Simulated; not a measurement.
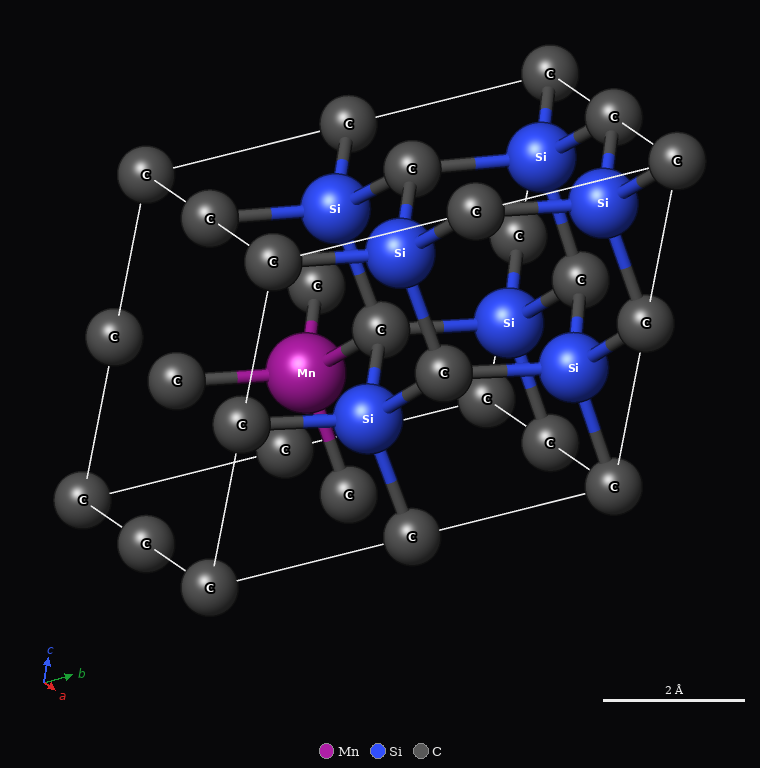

The structure as given in the input (ball-and-stick view of the cell of the calculation, seen slightly off an axis). Near neighbours in the crystal (not all of them lie inside the picture): Mn has 4 C at 1.92 Å; Si has 4 C at 1.88 to 1.91 Å; C has 1 Mn at 1.92 Å and 3 Si at 1.91 Å; C has 4 Si at 1.88 to 1.89 Å.

Single-point calculation, with input and output: MnSi7C8 (charge +1)

The run: single-point calculation of MnSi7C8 (defect cell, 16 atoms in the cell, total charge +1). Method and program: DFT, PBE, plane waves, PAW, no spin polarisation.

The structure derives from a Materials Project entry.

**The input**
```yaml
crystal:
  lattice:
    - [0.0, 4.3797259415, -4.3797259415]
    - [4.3797259415, 4.3797259415, 0.0]
    - [4.3797259415, 0.0, -4.3797259415]
  atoms:
    - { symbol: Mn, position: [0.375, 0.375, 0.375] }
    - { symbol: Si, position: [0.3705140982, 0.8794859018, 0.3705140982] }
    - { symbol: Si, position: [0.8794859018, 0.3705140982, 0.3705140982] }
    - { symbol: Si, position: [0.8794859018, 0.8794859018, 0.3705140982] }
    - { symbol: Si, position: [0.3705140982, 0.3705140982, 0.8794859018] }
    - { symbol: Si, position: [0.3705140982, 0.8794859018, 0.8794859018] }
    - { symbol: Si, position: [0.8794859018, 0.3705140982, 0.8794859018] }
    - { symbol: Si, position: [0.875, 0.875, 0.875] }
    - { symbol: C, position: [0.5014069835, 0.5014069835, -0.0042209504] }
    - { symbol: C, position: [0.5007234958, -0.0002411653, -0.0002411653] }
    - { symbol: C, position: [0.9997588347, 0.5007234958, -0.0002411653] }
    - { symbol: C, position: [0.9997588347, -0.0002411653, -0.0002411653] }
    - { symbol: C, position: [0.5014069835, 0.5014069835, 0.5014069835] }
    - { symbol: C, position: [0.5014069835, -0.0042209504, 0.5014069835] }
    - { symbol: C, position: [0.9957790496, 0.5014069835, 0.5014069835] }
    - { symbol: C, position: [0.9997588347, -0.0002411653, 0.5007234958] }
  host:
    lattice:
      - [0.0, 2.1898629708, 2.1898629708]
      - [2.1898629708, 0.0, 2.1898629708]
      - [2.1898629708, 2.1898629708, 0.0]
    atoms:
      - { symbol: Si, position: [0.25, 0.25, 0.25] }
      - { symbol: C, position: [0.0, 0.0, 0.0] }
total_charge: 1
basis:
  ecutwfc: 420
  xc_grid: 2
kpoints:
  mp_grid: { grid: [3, 3, 3], shift: [0.0, 0.0, 0.0] }
hamiltonian:
  xc: pbe
scf:
  occupations: { method: gaussian, width: 0.01 }
output:
  forces: true
  eigenvalues: true
```

Hardware: 4 threads of AMD EPYC (Zen 3), 64 GiB of memory available, shared host.

Launch command:
```bash
dft run input.yaml --threads 4 --pin off --max-ram 8192MiB --backend cpu --events-out ev --progress --plain --runs-dir out
```

**The program's output**
```
Engine: dft, x86_64-unknown-linux-gnu
Pseudopotentials: kind: paw
Pseudopotential: Mn, paw, valence charge 15, recommended cutoff 420 eV (normal), Mn.paw
Pseudopotential: Si, paw, valence charge 4, recommended cutoff 420 eV (normal), Si.paw
Pseudopotential: C, paw, valence charge 4, recommended cutoff 420 eV (normal), C.paw
Functional definition: PBE
  parameter kappa = 0.804
  parameter beta = 0.06672455060314922
  exchange = pbe_x(kappa = kappa, mu = beta*pi^2/3)
  correlation = pbe_c(beta = beta)
Crystal: 16 atoms, lattice volume = 168.024 Å³
Basis set: ecut = 420 eV, 3287 PW (Γ), exchange–correlation on 90×90×90 points (8 copies of the dense FFT grid, shifted against one another)
Bands: 53, of which v1, the nominal top of the filled ones, is band 37 counted from 1 (36 counted from 0)
Symmetry: 24 space group operations
Space group: F-43m (ITA 216), of the structure as read, at distance tolerance 5.5e-5 Å
k-points: 4 of 27 (time reversal used)
Non-local potential: Mn, projectors of the file, l = 0: 3, l = 1: 2, l = 2: 3, l = 3: 1
Non-local potential: Si, projectors of the file, l = 0: 2, l = 1: 2, l = 2: 2
Non-local potential: C, projectors of the file, l = 0: 2, l = 1: 2, l = 2: 1
PAW form: soft (Blöchl's): semilocal exchange-correlation on the pseudo side does not see the compensation charge
PAW one-centre angular grid: Mn, 590 points (default); XC on 64 Gauss nodes
PAW one-centre angular grid: Si, 110 points (default); XC on 64 Gauss nodes
PAW one-centre angular grid: C, 110 points (default); XC on 64 Gauss nodes
Initial density: superposition of atomic densities (neutral atoms scaled as one to the charged cell's electrons: chi_scale 0, normalization atom), corrected by the library's trained network
Initial wavefunctions: pseudopotential atomic-orbital guess
Functional: x = pbe(κ = 0.804, μ = 0.2195149727645171), c = pbe(β = 0.06672455060314922)
SCF iter   1: F=—  HF=-10369.240935 eV  |F-HF|=—  |Δ(HF+E_count)|=         —  Δρ=1.33e-1  dr2=3.45e1  ethr=1.77e-3  ⟨swp⟩=6.2  Hψ=922  notcnv=0  defer=20
preconditioner: auto → Resta (q_TF=auto, 2.380 Å⁻¹)  ε∞=5.9  [insulator: Δε(μ)=0.050 eV  Ē_g=10.475 eV  σ=0.010 eV  W_gap=0.75  n_scr=50 (ndim 8)  ℏωp=23.3 eV  f_vac=0.000  D(μ)=39.95/eV (n_scr^D=820)  ε∞_Penn≈5.9]
SCF iter   2: F=—  HF=-10367.661318 eV  |F-HF|=—  |Δ(HF+E_count)|=    1.58e0  Δρ=3.53e-2  dr2=3.04e0  ethr=1.77e-3  ⟨swp⟩=2.5  Hψ=421  notcnv=0  defer=40
SCF iter   3: F=—  HF=-10367.467154 eV  |F-HF|=—  |Δ(HF+E_count)|=   1.94e-1  Δρ=1.08e-2  dr2=3.06e-1  ethr=1.77e-3  ⟨swp⟩=2.0  Hψ=232  notcnv=0  defer=41
SCF iter   4: F=—  HF=-10367.450215 eV  |F-HF|=—  |Δ(HF+E_count)|=   1.69e-2  Δρ=1.24e-3  dr2=4.47e-3  ethr=4.14e-4  ⟨swp⟩=2.0  Hψ=194  notcnv=0  defer=42
SCF iter   5: F=—  HF=-10367.449991 eV  |F-HF|=—  |Δ(HF+E_count)|=   2.25e-4  Δρ=2.80e-4  dr2=3.62e-4  ethr=6.04e-6  ⟨swp⟩=3.5  Hψ=311  notcnv=0  defer=6
automatic band count: iteration 5 solves 44 bands in place of 53: the levels show a gap, and the empty bands left out lie too high to hold charge; the band table lists the bands solved (type scf.n_extra_bands for more)
SCF iter   6: F=—  HF=-10367.449911 eV  |F-HF|=—  |Δ(HF+E_count)|=   8.01e-5  Δρ=1.79e-4  dr2=7.54e-5  ethr=4.89e-7  ⟨swp⟩=2.0  Hψ=270  notcnv=0  defer=6
SCF iter   7: F=—  HF=-10367.450021 eV  |F-HF|=—  |Δ(HF+E_count)|=   1.10e-4  Δρ=4.29e-5  dr2=3.89e-6  ethr=1.02e-7  ⟨swp⟩=1.5  Hψ=199  notcnv=0  defer=6
SCF iter   8: F=—  HF=-10367.450020 eV  |F-HF|=—  |Δ(HF+E_count)|=   3.11e-7  Δρ=1.07e-5  dr2=2.27e-7  ethr=5.26e-9  ⟨swp⟩=2.2  Hψ=262  notcnv=0  defer=6
SCF iter   9: F=-10367.450020 eV  HF=-10367.450020 eV  |F-HF|=1.84e-9  |Δ(HF+E_count)|=   6.81e-9  Δρ=1.60e-6  dr2=5.11e-9  ethr=1.35e-10  ⟨swp⟩=9.2  Hψ=729  notcnv=0
SCF 1 converged in 9 iterations: F = -10367.450020 eV  dr2 = 5.11e-9
  greatest PAW one-centre occupation: 1.000 electrons in one spin orbital (limit 2), on the Mn atom at site 0 (counted from 0), in its partial waves of l = 0
SCF converged after 9 iterations
Free energy (F): -10367.450020 eV
Harris-Foulkes:  -10367.450020 eV  (|F-HF|=1.84e-9)
Internal energy: -10367.446718 eV  (E = F + TS)
E sigma→0 (E₀):  -10367.448369 eV
Entropy (-TS):   -0.003302 eV (-0.206 meV/atom)
Fermi energy:    10.016410 eV
--- Per-component energies (eV) ---
  E_band       = -97.476115
  E_kinetic    = 1318.370295
  E_local      = -3734.553636  (includes V_loc(G=0)·N_el)
  E_nonlocal   = 622.221724
  E_hartree    = 1505.407000
  E_xc         = -887.265253
  E_vxc        = -953.739861  (∫ρ·V_xc dr)
  E_paw        = -5677.338732  (= ΣΔE_a)
  E_vpaw       = -360.586513  (= ΣTr[D̂ρ^β])
  E_aug_tail   = 0.000078  (compensation charges beyond the density's cutoff)
  E_ewald      = -3514.288194
  E_smearing   = -0.003302  (= −TS)
  E_closure    = -0.000000  (closes the sum)
  E_deformation_potential = 18.322490  (in the stress; not in F)
  Σ components = -10367.450020   (vs F -10367.450020, Δ=0.00e0)
--- Forces (eV/Å), atoms counted from 1 ---
  atom   1  Mn     0.00000000     0.00000000    -0.00000000
  atom   2  Si     0.00000000     0.00000000    -0.01387856
  atom   3  Si     0.01387856    -0.00000000     0.00000000
  atom   4  Si     0.00000000    -0.01387856    -0.00000000
  atom   5  Si     0.00000000     0.01387856     0.00000000
  atom   6  Si    -0.01387856     0.00000000     0.00000000
  atom   7  Si     0.00000000     0.00000000     0.01387856
  atom   8  Si     0.00000000     0.00000000    -0.00000000
  atom   9  C      0.36256577    -0.36256577    -0.36256577
  atom  10  C     -0.01022449     0.01022449    -0.01022449
  atom  11  C      0.01022449     0.01022449     0.01022449
  atom  12  C     -0.01022449    -0.01022449     0.01022449
  atom  13  C     -0.36256577    -0.36256577     0.36256577
  atom  14  C      0.36256577     0.36256577     0.36256577
  atom  15  C     -0.36256577     0.36256577    -0.36256577
  atom  16  C      0.01022449    -0.01022449    -0.01022449
  max |Σ_I F_I| component: 8.00e-16 eV/Å
--- Band table (eV) ---
  k-point 0: bands = ["-69.5153", "-38.2760", "-38.2760", "-38.2760", "-5.3485", "-2.0613", "-2.0613", "-2.0613", "-1.5887", "-0.5448", "-0.5448", "-0.5448", "1.4594", "1.5331", "1.5331", "1.5331", "1.8890", "1.8890", "4.6030", "6.5118", "6.5118", "6.5118", "6.8905", "6.8905", "6.8905", "7.3889", "7.3889", "7.3889", "7.9788", "7.9788", "8.5793", "8.5793", "8.5793", "9.3181", "9.3181", "9.3181", "9.8978", "9.8978", "11.2127", "11.2127", "11.2127", "13.1427", "13.1427", "13.1427"]
  k-point 1: bands = ["-69.5153", "-38.2760", "-38.2760", "-38.2760", "-4.8350", "-3.3592", "-1.8979", "-1.8979", "-1.6414", "-1.2139", "-1.2139", "-0.8467", "2.1651", "2.1651", "2.2592", "2.8510", "2.8510", "3.5491", "4.8989", "5.4353", "5.4353", "5.7675", "6.6519", "6.6519", "6.9107", "7.0601", "7.0601", "7.0690", "7.5758", "7.5758", "7.6710", "7.9079", "8.2202", "8.2202", "9.0760", "9.0760", "10.0175", "10.0175", "10.9015", "11.8357", "11.8357", "13.2494", "13.4462", "13.4462"]
  k-point 2: bands = ["-69.5153", "-38.2760", "-38.2760", "-38.2760", "-4.6623", "-2.7466", "-2.5329", "-2.4039", "-2.4039", "-1.6448", "-0.4079", "-0.4079", "2.3997", "2.6035", "2.8673", "2.8673", "3.0181", "4.0286", "5.0855", "5.2572", "5.6062", "5.6092", "5.6092", "6.2963", "6.4061", "6.4061", "7.2515", "7.2613", "7.2613", "7.4392", "7.8809", "7.8809", "7.9565", "8.4542", "8.6918", "8.6918", "9.6993", "10.4224", "11.0587", "11.7725", "11.7725", "13.1230", "14.4848", "14.4848"]
  k-point 3: bands = ["-69.5153", "-38.2760", "-38.2760", "-38.2760", "-4.0374", "-3.6353", "-3.2851", "-2.1847", "-1.9329", "-0.9647", "-0.8866", "-0.7401", "2.5255", "2.5709", "3.2134", "3.6049", "4.0524", "4.5467", "4.7177", "4.8891", "5.2343", "5.5063", "5.5669", "5.8825", "6.4013", "6.5859", "6.7598", "7.0633", "7.2922", "7.3065", "7.5924", "7.6404", "7.7179", "8.2887", "8.3584", "8.7775", "9.7567", "10.1692", "11.0873", "11.2131", "11.9552", "14.0527", "14.7273", "14.8649"]
```

**Key numbers**

```tsv
quantity	value
outcome	converged
electrons treated	74
free energy	−10367.4500 eV
Fermi energy	10.016 eV
gap on the k-point mesh	none (metallic)
largest force (length of the vector)	0.628 eV/Å
wall time	1.7 s (CPU time 4.7 s)
peak memory	0.52 GiB
```

Settings chosen away from the usual ones: magnetization removed. These settings are looser than, or depart from, a standard set-up, so the numbers are not reference values for this system. The run has no spin polarisation, so a magnetic state may lie lower.
